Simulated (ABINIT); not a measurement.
# A GW chain in ABINIT: Li2HN (R3m), part 3 of 3

How does a plane-wave GW calculation on Li2HN (R3m) run from the first input to the gap?

ABINIT 10.8.3; PBEsol and many-body steps on it, plane waves. Known limits of the many-body steps: not at the basis limit; coarse k mesh.

So far. Step 3 (Bands along the symmetry lines): The gap is 2.408 eV, as in the run before at this level. Step 4 (Empty states on the mesh, 4×4×4 mesh, 41 bands): On this mesh the gap is 2.408 eV.

**5. Screening, 4×4×4 mesh, 37 bands, screening to 106.1 eV**

The RPA dielectric matrix is built and inverted for each q.

This step: RPA screening on PBEsol, plane waves, norm-conserving pseudopotentials.

run.abi

```
acell 3*1.0 Angstrom
rprim 
  1.801550854310 1.040125870694 3.032341226900
  -1.801550854310 1.040125870694 3.032341226900
  0.000000000000 -2.080251741389 3.032341226900
ntypat 3
znucl 3 1 7
natom 4
typat 1 1 2 3
xred 
  0.282210000000 0.282210000000 0.282210000000
  0.747246000000 0.747246000000 0.747246000000
  0.088517000000 0.088517000000 0.088517000000
  0.975026000000 0.975026000000 0.975026000000
pp_dirpath "pseudos"
pseudos "Li.upf, H.upf, N.upf"
ecut 36
ngkpt 4 4 4
nshiftk 1
shiftk 0 0 0
kptopt 1
chksymbreak 0
istwfk *1
occopt 1
irdwfk 1
optdriver 3
nband 37
ecuteps 3.9
inclvkb 2
awtr 1
symchi 1
indata_prefix "in"
outdata_prefix "out"
tmpdata_prefix "tmp"
```

Started as:

```
$ OMP_NUM_THREADS=1 mpirun -n 4 abinit run.abi > log
```

Numbers of over 12 decimals in the logs are rounded to 6 here.

The program printed:

```text
.Version 10.8.3 of ABINIT. v10.8.2 released Aug 2026.

 Symmetries : space group R3 m (#160); Bravais hR (rhombohedral)
[... echo of the input left out ...]
== DATASET  1 ==================================================================
-   mpi_nproc: 4, omp_nthreads: 1 (-1 if OMP is not activated)

--- !DatasetInfo
iteration_state: {dtset: 1, }
dimensions: {natom: 4, nkpt: 13, mband: 37, nsppol: 1, nspinor: 1, nspden: 1, mpw: 2393, }
cutoff_energies: {ecut:  36.0, pawecutdg:  -1.0, }
electrons: {nelect:   1.20000000E+01, charge:   0.00000000E+00, occopt:   1.00000000E+00, tsmear:   1.00000000E-02, }

 SCREENING: Calculation of the susceptibility and dielectric matrices

 Based on a program developped by R.W. Godby, V. Olevano, G. Onida, and L. Reining.
 Incorporated in ABINIT by V. Olevano, G.-M. Rignanese, and M. Torrent.
.Using double precision arithmetic ; gwpc =  8

[... cell and pseudopotentials left out ...]
--------------------------------------------------------------------------------

 ==== K-mesh for the wavefunctions ====
 Number of points in the irreducible wedge :    13
[... list of points left out ...]
 Together with  6 symmetry operations and time-reversal symmetry
 yields    64 points in the full Brillouin Zone.

 ==== Q-mesh for the screening function ====
 Number of points in the irreducible wedge :    13
[... list of points left out ...]
 Together with  6 symmetry operations and time-reversal symmetry
 yields    64 points in the full Brillouin Zone.

 setmesh: FFT mesh size selected  =    25x   25x   25
          total number of points  =        15625

 vcoul_init : cutoff-mode = AUXILIARY_FUNCTION
 q-points for optical limit:   1
     1)      0.000010    0.000020    0.000030

- screening: taking advantage of time-reversal symmetry
- Maximum band index for partially occupied states nbvw = 6
- Remaining bands to be divided among processors   nbcw = 31
- Number of bands treated by each node ~7

 Number of electrons calculated from density =   12.0000; Expected =   12.0000
 average of density, n =  0.052158
 r_s =    1.6603
 omega_plasma =   22.0301 [eV]

 calculating chi0 at frequencies [eV] :
  1    0.000000E+00    0.000000E+00
  2    0.000000E+00    2.203013E+01

--------------------------------------------------------------------------------
  q-point number  1        q = ( 0.000000, 0.000000, 0.000000) [r.l.u.]
--------------------------------------------------------------------------------
[... chi0 elements left out ...]
 For q-point:  0.000010 0.000020 0.000030
  dielectric constant =   3.6299
  dielectric constant without local fields =   4.1359

  Average fulfillment of the sum rule on Im[epsilon] for q-point    1 :     51.52  [%]
[... wings left out ...]
  q-point number  2        q = ( 0.250000, 0.000000, 0.000000) [r.l.u.]
--------------------------------------------------------------------------------
[... chi0 elements left out ...]
  Average fulfillment of the sum rule on Im[epsilon] for q-point    2 :     68.87  [%]

 [... 11 further q-points ...]
```

The job ended after 5.1 s (4 MPI ranks of Arm Neoverse V2, shared host; peak memory 0.51 GiB).

This step gave:

* ε∞ with local fields, on this mesh, along the program's q direction: 3.630
* the same without local fields: 4.136
* plasma frequency: 22.03 eV
* plane waves in the screening matrix: 71

Local fields lower ε∞ by 12 %. On a Γ-centred mesh this coarse the value itself is usually too large, while a short band sum pulls it down.

**6. Self-energy, 4×4×4 mesh, 37 bands, screening to 106.1 eV**

The self-energy is evaluated for the states that the input lists, and the levels follow from it, in one-shot runs by the linearised quasiparticle equation.

This step: G0W0 on PBEsol, plane waves, norm-conserving pseudopotentials.

Edit run.abi of step 5 so:

```diff
@@ -25,8 +25,15 @@
 irdwfk 1
-optdriver 3
+optdriver 4
 nband 37
+gwcalctyp 0
+ecutsigx 36
+symsigma 1
+nkptgw 1
+kptgw 
+  0.0000000000 0.0000000000 0.0000000000
+bdgw 
+  5 8
 ecuteps 3.9
-inclvkb 2
-awtr 1
-symchi 1
+irdscr 1
+ppmodel 1
 indata_prefix "in"
```

The program printed:

```text
.Version 10.8.3 of ABINIT. v10.8.2 released Aug 2026.

 Symmetries : space group R3 m (#160); Bravais hR (rhombohedral)
[... echo of the input left out ...]
== DATASET  1 ==================================================================
-   mpi_nproc: 4, omp_nthreads: 1 (-1 if OMP is not activated)

--- !DatasetInfo
iteration_state: {dtset: 1, }
dimensions: {natom: 4, nkpt: 13, mband: 37, nsppol: 1, nspinor: 1, nspden: 1, mpw: 2393, }
cutoff_energies: {ecut:  36.0, pawecutdg:  -1.0, }
electrons: {nelect:   1.20000000E+01, charge:   0.00000000E+00, occopt:   1.00000000E+00, tsmear:   1.00000000E-02, }

 SIGMA: Calculation of the GW corrections

 Based on a program developped by R.W. Godby, V. Olevano, G. Onida, and L. Reining.
 Incorporated in ABINIT by V. Olevano, G.-M. Rignanese, and M. Torrent.
.Using double precision arithmetic ; gwpc =  8

[... cell and pseudopotentials left out ...]
--------------------------------------------------------------------------------

 ==== K-mesh for the wavefunctions ====
 Number of points in the irreducible wedge :    13
[... list of points left out ...]
 Together with  6 symmetry operations and time-reversal symmetry
 yields    64 points in the full Brillouin Zone.

 ==== Q-mesh for screening function ====
 Number of points in the irreducible wedge :    13
[... list of points left out ...]
 Together with  6 symmetry operations and time-reversal symmetry
 yields    64 points in the full Brillouin Zone.

 vcoul_init : cutoff-mode = AUXILIARY_FUNCTION
 q-points for optical limit:   1
     1)      0.000010    0.000020    0.000030
 setmesh: FFT mesh size selected  =    40x   40x   40
          total number of points  =        64000

 Number of electrons calculated from density =   12.0000; Expected =   12.0000
 average of density, n =  0.052158
 r_s =    1.6603
 omega_plasma =   22.0301 [eV]

 === KS Band Gaps ===
  >>>> For spin  1
   Minimum direct gap =   2.4084 [eV], located at k-point      :   0.0000  0.0000  0.0000
   Fundamental gap    =   2.4084 [eV], Top of valence bands at :   0.0000  0.0000  0.0000
                                       Bottom of conduction at :   0.0000  0.0000  0.0000
 SIGMA fundamental parameters:
 PLASMON POLE MODEL  1
 number of plane-waves for SigmaX                 2373
 number of plane-waves for SigmaC and W             71
 number of plane-waves for wavefunctions          2373
 number of bands                                    37
 number of independent spin polarizations            1
 number of spinorial components                      1
 number of k-points in IBZ                          13
 number of q-points in IBZ                          13
 number of symmetry operations                       6
 number of k-points in BZ                           64
 number of q-points in BZ                           64
 number of frequencies for dSigma/dE                 9
 frequency step for dSigma/dE [eV]                0.25
 number of omega for Sigma on real axis              0
 max omega for Sigma on real axis  [eV]           0.00
 zcut for avoiding poles [eV]                     0.10

 EPSILON^-1 parameters (SCR file):
 dimension of the eps^-1 matrix on file             71
 dimension of the eps^-1 matrix used                71
 number of plane-waves for wavefunctions          2373
 number of bands                                    37
 number of q-points in IBZ                          13
 number of frequencies                               2
 number of real frequencies                          1
 number of imag frequencies                          1

 matrix elements of self-energy operator (all in [eV])

 Perturbative Calculation

--- !SelfEnergy_ee
iteration_state: {dtset: 1, }
kpoint     : [   0.000,    0.000,    0.000, ]
spin       : 1
KS_gap     :    2.408
QP_gap     :    3.914
Delta_QP_KS:    1.506
data: !SigmaeeData |
     Band     E0 <VxcDFT>   SigX SigC(E0)      Z dSigC/dE  Sig(E)    E-E0       E
        5   1.344 -15.942 -19.982   3.323   0.774  -0.293 -16.496  -0.555   0.790
        6   1.344 -15.942 -19.982   3.323   0.774  -0.293 -16.496  -0.555   0.790
        7   3.753 -10.253  -5.816  -3.276   0.820  -0.219  -9.301   0.952   4.704
        8   8.129  -9.332  -4.079  -3.698   0.824  -0.213  -8.050   1.281   9.410

== END DATASET(S) ==============================================================
================================================================================

 -outvars: echo values of variables after computation  --------
           etotal      0.0000000000E+00
            nband          37
             nkpt          13
          spgroup         160
 [... the other variables as echoed above ...]

 Calculation completed.
```

Elapsed: 2 s, on 4 MPI ranks; peak memory 0.12 GiB; 7.6 s of CPU time.

This step gave:

```
G0W0 gap on the points computed              : 3.914 eV
starting gap on the mesh                     : 2.408 eV
k of the valence top                         : 0, 0, 0
k of the conduction bottom                   : 0, 0, 0
Z at the valence top                         : 0.774
Z at the conduction bottom                   : 0.82
least direct G0W0 gap on the computed points : 3.914 eV
```

The gap on the mesh goes from 2.41 eV to 3.91 eV, a correction of +1.51 eV.

Limits: finite bands, cutoff and mesh; coarse k mesh. v1 is the top filled band, c1 the lowest empty one. Levels before and after the correction, in eV, zero at the valence-band top of each column:

|  | conduction bottom | valence top |
| --- | --- | --- |
| Kohn-Sham | 2.41 | 0.00 |
| G0W0 | 3.91 | 0.00 |

|  | level | energy (eV) |
| --- | --- | --- |
| Kohn-Sham | Γ v2-v1 | 0.000 |
| Kohn-Sham | Γ c1 | 2.408 |
| Kohn-Sham | Γ c2 | 6.784 |
| G0W0 | Γ v2-v1 | 0.000 |
| G0W0 | Γ c1 | 3.914 |
| G0W0 | Γ c2 | 8.620 |

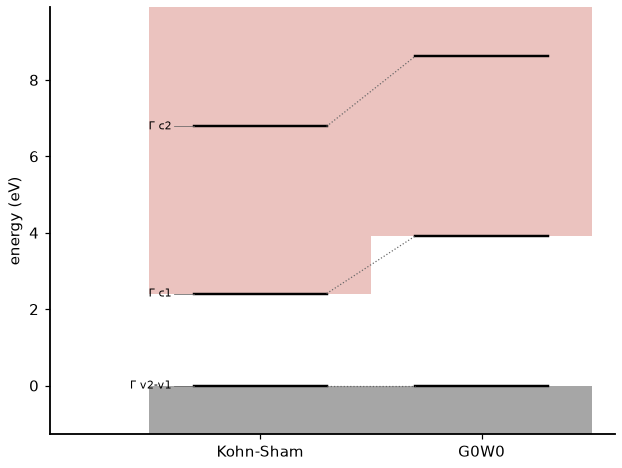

Levels before and after the correction. Shaded: valence and conduction bands.

**7. Where the time went**

Times are wall times on 4 MPI ranks of Arm Neoverse V2, shared host, good to a factor of about two.

| step | time | share | memory (GiB) |
| --- | --- | --- | --- |
| ground state | 16 s | 44 % | 0.35 |
| bands along the symmetry lines | 6 s | 16 % | 0.32 |
| empty states on the mesh | 7.3 s | 20 % | 0.31 |
| screening | 5.1 s | 14 % | 0.51 |
| self-energy | 2 s | 5 % | 0.12 |

**8. What came out**

```json
{
  "PBEsol gap": "2.41 eV, direct",
  "G0W0 gap on the mesh": "3.91 eV",
  "GW settings": "4×4×4 mesh, 37 bands, screening to 106.1 eV, Godby-Needs plasmon pole",
  "known limits": "not at the basis limit; coarse k mesh"
}
```

G0W0 moves the gap on the mesh from 2.41 eV to 3.91 eV (+1.51 eV), with Z of 0.77 and 0.82 at the edges. Local fields lower the RPA ε∞ on this mesh from 4.14 to 3.63; a Γ-centred mesh this coarse tends to raise both, most where the direct gap is narrow, while a short band sum lowers them. Only 1 of the mesh's irreducible points was corrected, so a valley elsewhere could overtake. The dearest step here is «ground state». Bands and cutoff are finite, so the gap is not at the basis limit. The miss can reach some tenths of an eV and take either sign; the mesh is an error of its own. In the G0W0 run levels were corrected at 1 k point alone, so a gap called «on the mesh» is the least over those, and an edge elsewhere would be missed. The 4×4×4 mesh is coarse for this cell, which bears on the long-range parts of exchange and screening.

[Paths, hosts, dates, memory and timing lines, banners, echoed tables and standing remarks are left out of the program output.]

[Logs are printed without paths, hosts, clocks, repeated set-up lines and the standing remarks that a program may print on its own settings, such as how far it seeks lower states.]

[Runs of the session that timed out or met a known fault of the program may be left out.]

[Hosts, paths, dates, database ids (printed as entryN), source tags and the programs' standing remarks are cut or masked in the printed files.]

[G0W0 gaps are taken among the corrected bands and points alone; a level outside them can change the order at an edge.]

[Where the unnamed code stands beside ABINIT at settings called matched, ABINIT's density can come from a denser mesh and the files from another edition; pairs whose starting gaps differed by over 0.03 eV were left out, so agreement reads better than it is.]
